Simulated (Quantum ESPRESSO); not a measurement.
# CeMg2Si2: energy against a fixed spin moment

Wanted: E(M) for CeMg2Si2 from a parallel start.

Calculated with Quantum ESPRESSO 7.5; PBE; plane waves with SSSP 1.3 efficiency PBE potentials, no spin-orbit coupling.

## (1) The starting structure

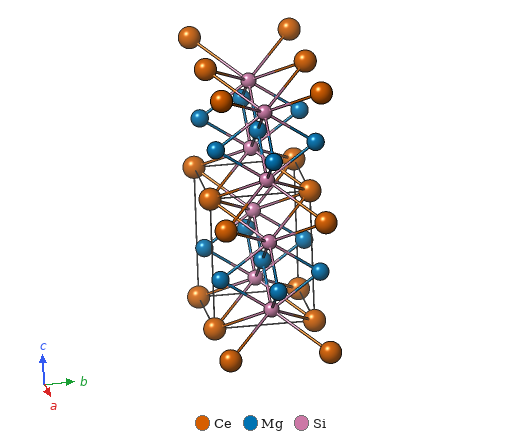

The starting structure, seen slightly off an axis (cerium orange, magnesium blue, silicon pink). 2×1×2 cells are drawn. Some periodic images of atoms are drawn too.

Coordinates:

```cif
data_structure
_symmetry_space_group_name_H-M 'P 1'
_symmetry_Int_Tables_number 1
_cell_length_a 4.2500
_cell_length_b 4.2500
_cell_length_c 5.7650
_cell_angle_alpha 90.000
_cell_angle_beta 90.000
_cell_angle_gamma 90.000
_cell_volume 104.13
loop_
_atom_site_label
_atom_site_type_symbol
_atom_site_fract_x
_atom_site_fract_y
_atom_site_fract_z
_atom_site_occupancy
Ce1 Ce 0.00000 0.00000 0.00000 1
Mg2 Mg 0.00000 0.50000 0.50000 1
Mg3 Mg 0.50000 0.00000 0.50000 1
Si4 Si 0.50000 0.50000 0.24000 1
Si5 Si 0.50000 0.50000 0.76000 1
```

The cell comes from the Crystallography Open Database.

## (2) No moment imposed

ASE passes magmoms on as starting_magnetization. pw.x reads values of 1 or more as Bohr magnetons; where all are smaller, it reads them as fractions of the valence charge.

The input, pw.py:

```python
from ase import Atoms
from ase.calculators.espresso import Espresso, EspressoProfile

atoms = Atoms(['Ce', 'Mg', 'Mg', 'Si', 'Si'],
    cell=[[4.25, 0.0, 0.0],
         [0.0, 4.25, 0.0],
         [0.0, 0.0, 5.765]],
    scaled_positions=[[0.0, 0.0, 0.0],
         [0.0, 0.5, 0.5],
         [0.5, 0.0, 0.5],
         [0.5, 0.5, 0.24],
         [0.5, 0.5, 0.76]],
    pbc=True,
    magmoms=[1.0, 0.0, 0.0, 0.0, 0.0])
input_data = {
    'control': {'calculation': 'scf', 'prefix': 'pwscf', 'outdir': './tmp', 'disk_io': 'nowf'},
    'system': {'ecutwfc': 50.0, 'ecutrho': 400.0, 'nbnd': 21, 'occupations': 'smearing', 'smearing': 'fd', 'degauss': 0.00999582, 'nspin': 2},
    'electrons': {'conv_thr': 1e-08, 'electron_maxstep': 150, 'mixing_beta': 0.3},
}
atoms.calc = Espresso(
    profile=EspressoProfile(command='mpirun -n 2 pw.x -nk 2', pseudo_dir='pseudo'),
    pseudopotentials={'Mg': 'Mg.pbe-n-kjpaw_psl.0.3.0.UPF', 'Ce': 'Ce.paw.z_12.atompaw.wentzcovitch.v1.2.upf', 'Si': 'Si.pbe-n-rrkjus_psl.1.0.0.UPF'},
    input_data=input_data,
    kpts=(6, 6, 6),
    koffset=(0, 0, 0))
atoms.get_potential_energy()
energy = atoms.calc.results['free_energy']
print(f'free energy: {energy:.6f} eV')
print('site moments (muB):', atoms.get_magnetic_moments().round(3))
```

On the command line:

```bash
$ OMP_NUM_THREADS=1 python3 pw.py > pw.log
```

Log:

```text
free energy: -7785.597295 eV
site moments (muB): [ 0.674 -0.002 -0.002 -0.01  -0.01 ]

--- espresso.pwo ---
Program PWSCF v.7.5 starts

Warning: card &CELL ignored
Warning: card &FCP ignored
Warning: card &RISM ignored

     file Ce.paw.z_12.atompaw.wentzcovitch.v1.2.upf: wavefunction(s)  6S 0P 5D 0D 4F 0F renormalized
     file Mg.pbe-n-kjpaw_psl.0.3.0.UPF: wavefunction(s)  3S renormalized
     Message from routine setup:
     using ibrav=0 with symmetry is DISCOURAGED, use correct ibrav instead

     K-points division:     npool     =       2
     Subspace diagonalization in iterative solution of the eigenvalue problem:

     G-vector sticks info
     --------------------
     sticks:   dense  smooth     PW     G-vecs:    dense   smooth      PW
     Sum        2061    1033    293                94921    33625    5391

     Using Slab Decomposition

     bravais-lattice index     =            0
     lattice parameter (alat)  =       8.0313  a.u.
     unit-cell volume          =     702.7062 (a.u.)^3
     number of atoms/cell      =            5
     number of atomic types    =            3
     number of electrons       =        24.00
     number of Kohn-Sham states=           21
     kinetic-energy cutoff     =      50.0000  Ry
     charge density cutoff     =     400.0000  Ry
     scf convergence threshold =      1.0E-08
     mixing beta               =       0.3000
     number of iterations used =            8  plain     mixing
     Exchange-correlation= PBE
                           (   1   4   3   4   0   0   0)

     celldm(1)=   8.031336  celldm(2)=   0.000000  celldm(3)=   0.000000
     celldm(4)=   0.000000  celldm(5)=   0.000000  celldm(6)=   0.000000

     crystal axes: (cart. coord. in units of alat)
               a(1) = (   1.000000   0.000000   0.000000 )
               a(2) = (   0.000000   1.000000   0.000000 )
               a(3) = (   0.000000   0.000000   1.356471 )

     reciprocal axes: (cart. coord. in units 2 pi/alat)
               b(1) = (  1.000000  0.000000  0.000000 )
               b(2) = (  0.000000  1.000000  0.000000 )
               b(3) = (  0.000000  0.000000  0.737207 )

     PseudoPot. # 1 for Ce read from file:
     Ce.paw.z_12.atompaw.wentzcovitch.v1.2.upf
     Pseudo is Projector augmented-wave + core cor, Zval = 12.0
     Generated using ATOMPAW code
     Shape of augmentation charge: BESSEL
     Using radial grid of 1102 points,  8 beta functions with:
                l(1) =   0
                l(2) =   0
                l(3) =   1
                l(4) =   1
                l(5) =   2
                l(6) =   2
                l(7) =   3
                l(8) =   3
     Q(r) pseudized with 0 coefficients

     PseudoPot. # 2 for Mg read from file:
     Mg.pbe-n-kjpaw_psl.0.3.0.UPF
     Pseudo is Projector augmented-wave + core cor, Zval =  2.0
     Generated using "atomic" code by A. Dal Corso  v.5.0.99 svn rev. 10869
     Shape of augmentation charge: PSQ
     Using radial grid of 1129 points,  4 beta functions with:
                l(1) =   0
                l(2) =   0
                l(3) =   1
                l(4) =   1
     Q(r) pseudized with 0 coefficients

     PseudoPot. # 3 for Si read from file:
     Si.pbe-n-rrkjus_psl.1.0.0.UPF
     Pseudo is Ultrasoft + core correction, Zval =  4.0
     Generated using "atomic" code by A. Dal Corso  v.5.1
     Using radial grid of 1141 points,  6 beta functions with:
                l(1) =   0
                l(2) =   0
                l(3) =   1
                l(4) =   1
                l(5) =   2
                l(6) =   2
     Q(r) pseudized with 0 coefficients

     atomic species   valence    mass     pseudopotential
     Ce               12.00   140.11600     Ce( 1.00)
     Mg                2.00    24.30500     Mg( 1.00)
     Si                4.00    28.08500     Si( 1.00)

     Starting magnetic structure
     atomic species   magnetization
     Ce              0.083
     Mg              0.000
     Si              0.000

     16 Sym. Ops., with inversion, found

   Cartesian axes

     site n.     atom                  positions (alat units)
         1        Ce     tau(   1) = (   0.0000000   0.0000000   0.0000000  )
         2        Mg     tau(   2) = (   0.0000000   0.5000000   0.6782353  )
         3        Mg     tau(   3) = (   0.5000000   0.0000000   0.6782353  )
         4        Si     tau(   4) = (   0.5000000   0.5000000   0.3255529  )
         5        Si     tau(   5) = (   0.5000000   0.5000000   1.0309176  )

     number of k points=    40  Fermi-Dirac smearing, width (Ry)=  0.0100
                       cart. coord. in units 2pi/alat
        k(    1) = (   0.0000000   0.0000000   0.0000000), wk =   0.0046296
        k(    2) = (   0.0000000   0.0000000   0.1228679), wk =   0.0092593
        k(    3) = (   0.0000000   0.0000000   0.2457358), wk =   0.0092593
        k(    4) = (   0.0000000   0.0000000  -0.3686036), wk =   0.0046296
        k(    5) = (   0.0000000   0.1666667   0.0000000), wk =   0.0185185
        [... 35 further k-points ...]

     Dense  grid:    94921 G-vectors     FFT dimensions: (  54,  54,  72)

     Smooth grid:    33625 G-vectors     FFT dimensions: (  40,  40,  50)

     Generating pointlists ...
     new r_m :   0.3211 (alat units)  2.5789 (a.u.) for type    1
     new r_m :   0.2524 (alat units)  2.0271 (a.u.) for type    2
     new r_m :   0.2524 (alat units)  2.0271 (a.u.) for type    3

     Initial potential from superposition of free atoms

     starting charge      23.9900, renormalised to      24.0000
     Starting wfcs are   48 randomized atomic wfcs
     Checking if some PAW data can be deallocated...

     Self-consistent Calculation

     iteration #  1     ecut=    50.00 Ry     beta= 0.30
     Davidson diagonalization with overlap
     ethr =  1.00E-02,  avg # of iterations =  2.2

     total energy              =    -572.05087472 Ry
     estimated scf accuracy    <       0.37073928 Ry

     total magnetization       =     1.56 Bohr mag/cell
     absolute magnetization    =     1.63 Bohr mag/cell

     iteration #  2     ecut=    50.00 Ry     beta= 0.30
     Davidson diagonalization with overlap
     ethr =  1.54E-03,  avg # of iterations =  5.9

     total energy              =    -572.22847144 Ry
     estimated scf accuracy    <       1.19679751 Ry

     total magnetization       =     0.08 Bohr mag/cell
     absolute magnetization    =     0.15 Bohr mag/cell

     iteration #  3     ecut=    50.00 Ry     beta= 0.30
     Davidson diagonalization with overlap
     ethr =  1.54E-03,  avg # of iterations =  1.1

     total energy              =    -572.08934751 Ry
     estimated scf accuracy    <       0.51288375 Ry

     total magnetization       =     0.20 Bohr mag/cell
     absolute magnetization    =     0.29 Bohr mag/cell

     [... further iterations left out ...]

     iteration # 21     ecut=    50.00 Ry     beta= 0.30
     Davidson diagonalization with overlap
     ethr =  1.23E-10,  avg # of iterations =  3.9

     negative rho (up, down):  0.000E+00 7.458E-05

     total energy              =    -572.23089665 Ry
     estimated scf accuracy    <       0.00000001 Ry

     total magnetization       =     0.69 Bohr mag/cell
     absolute magnetization    =     0.77 Bohr mag/cell

     iteration # 22     ecut=    50.00 Ry     beta= 0.30
     Davidson diagonalization with overlap
     c_bands:  2 eigenvalues not converged
     ethr =  6.03E-11,  avg # of iterations =  4.4

     negative rho (up, down):  0.000E+00 7.583E-05

     total energy              =    -572.23089668 Ry
     estimated scf accuracy    <       0.00000003 Ry

     total magnetization       =     0.69 Bohr mag/cell
     absolute magnetization    =     0.77 Bohr mag/cell

     iteration # 23     ecut=    50.00 Ry     beta= 0.30
     Davidson diagonalization with overlap
     ethr =  6.03E-11,  avg # of iterations =  2.8

     negative rho (up, down):  0.000E+00 7.623E-05

     total energy              =    -572.23089669 Ry
     estimated scf accuracy    <       0.00000002 Ry

     total magnetization       =     0.69 Bohr mag/cell
     absolute magnetization    =     0.77 Bohr mag/cell

     iteration # 24     ecut=    50.00 Ry     beta= 0.30
     Davidson diagonalization with overlap
     ethr =  6.03E-11,  avg # of iterations =  1.9

     negative rho (up, down):  0.000E+00 7.639E-05

     Magnetic moment per site  (integrated on atomic sphere of radius R)
     atom   1 (R=0.321)  charge=  9.6548  magn=  0.6742
     atom   2 (R=0.252)  charge=  0.6622  magn= -0.0017
     atom   3 (R=0.252)  charge=  0.6622  magn= -0.0017
     atom   4 (R=0.252)  charge=  2.2786  magn= -0.0096
     atom   5 (R=0.252)  charge=  2.2786  magn= -0.0096

     End of self-consistent calculation

     [... lines left out ...]
     the Fermi energy is     8.2217 ev

!    total energy              =    -572.23089670 Ry
     estimated scf accuracy    <          4.0E-10 Ry
     smearing contrib. (-TS)   =      -0.02895615 Ry
     internal energy E=F+TS    =    -572.20194054 Ry

     The total energy is F=E-TS. E is the sum of the following terms:
     one-electron contribution =     -10.27461991 Ry
     hartree contribution      =      17.36815937 Ry
     xc contribution           =     -29.38287778 Ry
     ewald contribution        =     -82.40116758 Ry
     one-center paw contrib.   =    -467.51143465 Ry

     total magnetization       =     0.69 Bohr mag/cell
     absolute magnetization    =     0.77 Bohr mag/cell

     convergence has been achieved in  24 iterations

=------------------------------------------------------------------------------=
   JOB DONE.
=------------------------------------------------------------------------------=
```

The job ended after 3.3 min (2 MPI ranks of Arm Neoverse V2, shared host; peak memory 1.3 GiB; 6.6 min of CPU time).

Spin moment in the atom's sphere by atom:

```csv
atom,spin moment in the atom's sphere (μB)
Ce1,0.674
Mg2,-0.002
Mg3,-0.002
Si4,-0.010
Si5,-0.010
```

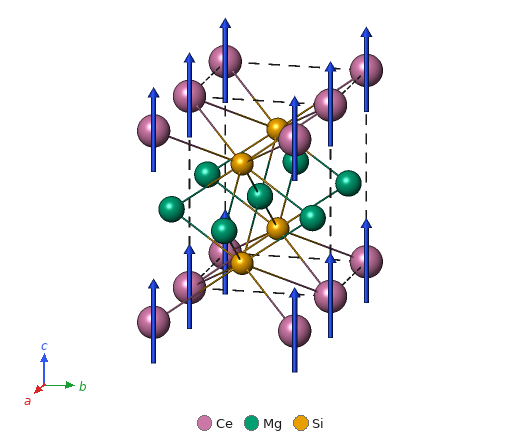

Spin moment in the atom's sphere as arrows, the longest 0.674 μB. Up and down stand for the sign. Arrows give size and sign along the axis of quantisation, drawn up and down the page. 2×1×1 cells are drawn. Some periodic images of atoms are drawn too.

Read from the output:

| Quantity | Value |
| --- | --- |
| smearing term TS | 0.3940 eV |
| magnetization | 0.695 μB |
| absolute magnetization | 0.769 μB |
| final state | ferromagnetic |

## (3) Moment fixed at 0 μB

The two spin channels are filled to separate Fermi energies, so that the total moment meets the target. Half of the up one less the down one is the slope dE/dM.

Edit pw.py of step 2 so:

```diff
@@ -13,6 +13,6 @@
     pbc=True,
-    magmoms=[1.0, 0.0, 0.0, 0.0, 0.0])
+    magmoms=[0.05, 0.0, 0.0, 0.0, 0.0])
 input_data = {
     'control': {'calculation': 'scf', 'prefix': 'pwscf', 'outdir': './tmp', 'disk_io': 'nowf'},
-    'system': {'ecutwfc': 50.0, 'ecutrho': 400.0, 'nbnd': 21, 'occupations': 'smearing', 'smearing': 'fd', 'degauss': 0.00999582, 'nspin': 2},
+    'system': {'ecutwfc': 50.0, 'ecutrho': 400.0, 'nbnd': 21, 'occupations': 'smearing', 'smearing': 'fd', 'degauss': 0.00999582, 'nspin': 2, 'tot_magnetization': 0.0},
     'electrons': {'conv_thr': 1e-08, 'electron_maxstep': 150, 'mixing_beta': 0.3},
```

The input, espresso.pwi:

```
&CONTROL
   calculation      = 'scf'
   outdir           = './tmp'
   prefix           = 'pwscf'
   disk_io          = 'nowf'
   pseudo_dir       = 'pseudo'
/
&SYSTEM
   nbnd             = 21
   tot_magnetization = 0.0
   ecutwfc          = 50.0
   ecutrho          = 400.0
   occupations      = 'smearing'
   degauss          = 0.00999582
   smearing         = 'fd'
   nspin            = 2
   starting_magnetization(1) = 0.05
   starting_magnetization(2) = 0.0
   starting_magnetization(3) = 0.0
   ntyp             = 3
   nat              = 5
   ibrav            = 0
/
&ELECTRONS
   electron_maxstep = 150
   conv_thr         = 1e-08
   mixing_beta      = 0.3
/
&IONS
/
&CELL
/
&FCP
/
&RISM
/
ATOMIC_SPECIES
Ce  140.116 Ce.paw.z_12.atompaw.wentzcovitch.v1.2.upf
Mg  24.305 Mg.pbe-n-kjpaw_psl.0.3.0.UPF
Si  28.085 Si.pbe-n-rrkjus_psl.1.0.0.UPF

K_POINTS automatic
6 6 6  0 0 0

CELL_PARAMETERS angstrom
4.25000000000000 0.00000000000000 0.00000000000000
0.00000000000000 4.25000000000000 0.00000000000000
0.00000000000000 0.00000000000000 5.76500000000000

ATOMIC_POSITIONS angstrom
Ce  0.0000000000 0.0000000000 0.0000000000  
Mg  0.0000000000 2.1250000000 2.8825000000  
Mg  2.1250000000 0.0000000000 2.8825000000  
Si  2.1250000000 2.1250000000 1.3836000000  
Si  2.1250000000 2.1250000000 4.3814000000
```

On the command line:

```bash
$ OMP_NUM_THREADS=1 python3 pw.py > pw.log
```

Log:

```text
     [... lines left out ...]
free energy: -7785.586019 eV
site moments (muB): [ 0. -0. -0. -0. -0.]
--- espresso.pwo ---
Program PWSCF v.7.5 starts
     [... lines left out ...]
     number of atoms/cell      =            5
     [... lines left out ...]
     number of electrons       =        24.00 (up:  12.00, down:  12.00)
     number of Kohn-Sham states=           21
     kinetic-energy cutoff     =      50.0000  Ry
     charge density cutoff     =     400.0000  Ry
     scf convergence threshold =      1.0E-08
     [... lines left out ...]
     16 Sym. Ops., with inversion, found
     [... lines left out ...]
     number of k points=    40  Fermi-Dirac smearing, width (Ry)=  0.0100
     [... lines left out ...]
     iteration # 19     ecut=    50.00 Ry     beta= 0.30
     [... lines left out ...]
     Magnetic moment per site  (integrated on atomic sphere of radius R)
     atom   1 (R=0.321)  charge=  9.6510  magn=  0.0003
     atom   2 (R=0.252)  charge=  0.6620  magn= -0.0000
     atom   3 (R=0.252)  charge=  0.6620  magn= -0.0000
     atom   4 (R=0.252)  charge=  2.2781  magn= -0.0001
     atom   5 (R=0.252)  charge=  2.2781  magn= -0.0001
     [... lines left out ...]
     the spin up/dw Fermi energies are     8.2235    8.2237 ev
!    total energy              =    -572.23006796 Ry
     estimated scf accuracy    <          5.0E-09 Ry
     smearing contrib. (-TS)   =      -0.03040187 Ry
     [... lines left out ...]
     total magnetization       =    -0.00 Bohr mag/cell
     absolute magnetization    =     0.00 Bohr mag/cell
     convergence has been achieved in  19 iterations
```

Elapsed: 2.7 min, on 2 MPI ranks; peak memory 1.3 GiB; 5.3 min of CPU time.

This step gave:

```
magnetization                                 : 0 μB
absolute magnetization                        : 0 μB
half the difference of the two Fermi energies : -0.1 meV
largest moment                                : 0 μB
```

## (4) Moment fixed at 0.162 μB

Edit pw.py of step 3 so:

```diff
@@ -13,6 +13,6 @@
     pbc=True,
-    magmoms=[0.05, 0.0, 0.0, 0.0, 0.0])
+    magmoms=[0.162, 0.0, 0.0, 0.0, 0.0])
 input_data = {
     'control': {'calculation': 'scf', 'prefix': 'pwscf', 'outdir': './tmp', 'disk_io': 'nowf'},
-    'system': {'ecutwfc': 50.0, 'ecutrho': 400.0, 'nbnd': 21, 'occupations': 'smearing', 'smearing': 'fd', 'degauss': 0.00999582, 'nspin': 2, 'tot_magnetization': 0.0},
+    'system': {'ecutwfc': 50.0, 'ecutrho': 400.0, 'nbnd': 21, 'occupations': 'smearing', 'smearing': 'fd', 'degauss': 0.00999582, 'nspin': 2, 'tot_magnetization': 0.162},
     'electrons': {'conv_thr': 1e-08, 'electron_maxstep': 150, 'mixing_beta': 0.3},
```

On the command line:

```bash
$ OMP_NUM_THREADS=1 python3 pw.py > pw.log
```

Log:

```text
     [... lines left out ...]
free energy: -7785.587334 eV
site moments (muB): [ 0.193 -0.002 -0.002 -0.008 -0.008]
--- espresso.pwo ---
Program PWSCF v.7.5 starts
     [... lines left out ...]
     number of atoms/cell      =            5
     [... lines left out ...]
     number of electrons       =        24.00 (up:  12.08, down:  11.92)
     number of Kohn-Sham states=           21
     kinetic-energy cutoff     =      50.0000  Ry
     charge density cutoff     =     400.0000  Ry
     scf convergence threshold =      1.0E-08
     [... lines left out ...]
     16 Sym. Ops., with inversion, found
     [... lines left out ...]
     number of k points=    40  Fermi-Dirac smearing, width (Ry)=  0.0100
     [... lines left out ...]
     iteration # 19     ecut=    50.00 Ry     beta= 0.30
     [... lines left out ...]
     Magnetic moment per site  (integrated on atomic sphere of radius R)
     atom   1 (R=0.321)  charge=  9.6512  magn=  0.1927
     atom   2 (R=0.252)  charge=  0.6620  magn= -0.0016
     atom   3 (R=0.252)  charge=  0.6620  magn= -0.0016
     atom   4 (R=0.252)  charge=  2.2781  magn= -0.0078
     atom   5 (R=0.252)  charge=  2.2781  magn= -0.0078
     [... lines left out ...]
     the spin up/dw Fermi energies are     8.2078    8.2393 ev
!    total energy              =    -572.23016457 Ry
     estimated scf accuracy    <          5.1E-09 Ry
     smearing contrib. (-TS)   =      -0.03024463 Ry
     [... lines left out ...]
     total magnetization       =     0.16 Bohr mag/cell
     absolute magnetization    =     0.23 Bohr mag/cell
     convergence has been achieved in  19 iterations
```

Run time: 2.7 min. Hardware: 2 MPI ranks; peak memory 1.3 GiB; 5.4 min of CPU time.

Spin moment in the atom's sphere by atom:

```csv
atom,spin moment in the atom's sphere (μB)
Ce1,0.193
Mg2,-0.002
Mg3,-0.002
Si4,-0.008
Si5,-0.008
```

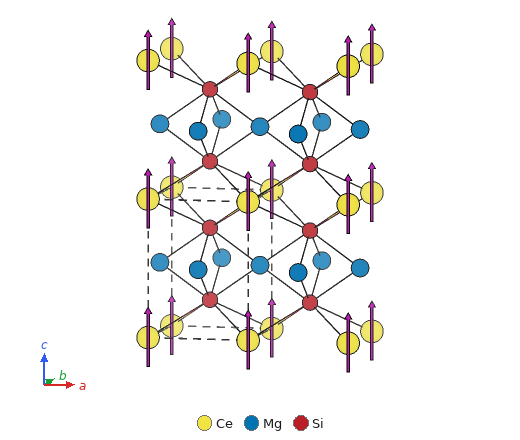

Spin moment in the atom's sphere as arrows, the longest 0.193 μB. Up and down stand for the sign. Arrows give size and sign along the axis of quantisation, drawn up and down the page. 2×1×2 cells are drawn. Some periodic images of atoms are drawn too.

Numbers from this step:

| Item | Value |
| --- | --- |
| magnetization | 0.162 μB |
| absolute magnetization | 0.233 μB |
| half the difference of the two Fermi energies | -15.8 meV |

[end of part 1 of 2]

[Logs and program files are shortened in this print: banners, set-up blocks, solver, clock and traceback lines can be left out without a mark of their own.]

[Logs are printed without paths, hosts, clocks, repeated set-up lines and the standing remarks that a program may print on its own settings, such as how far it seeks lower states.]

[Hosts, paths, dates, database ids (printed as entryN), source tags and the programs' standing remarks are cut or masked in the printed files.]

[Where a cell is said to come from a database of computed structures, the database is the Materials Project.]
